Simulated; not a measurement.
# MoSe₂ splits light in two

MoSe₂, hexagonal, space group P6₃/mmc (No. 194), with a = 3.288 Å and c = 12.900 Å. The run used PBE, for independent particles, on a mesh of 9 × 9 × 2 k-points.

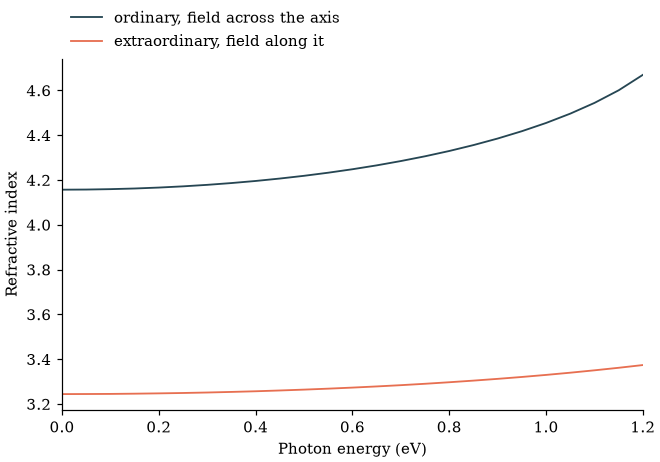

| photon energy (eV) | ordinary | extraordinary | difference |
| --- | --- | --- | --- |
| 0 | 4.157 | 3.244 | −0.913 |
| 1 | 4.455 | 3.330 | −1.125 |

In this calculation the crystal is optically negative below the gap: light polarised along the optic axis sees the lower index, and the difference far below the gap is −0.913. At 1.2 eV, just below the smallest vertical gap on the mesh of 1.38 eV, it is −1.296. The run leaves out local fields, which act differently on the two directions, so the difference may come out otherwise with them.

Weak waves in the curves can still stem from the k-mesh. The smallest gap of all, 0.94 eV on the mesh, is indirect; the weak absorption that sets in there needs phonons and is missing here. PBE as a rule gives too small a gap, and with it too large a refractive index.

The run (SCF and optical response, PBE, MoSe2, 6 atoms, k-mesh 8×8×2, cutoff 420 eV, dense mesh 9×9×2) took 3 min on 4 threads of Intel Xeon at 2.50GHz (Skylake/Cascade Lake), shared host.
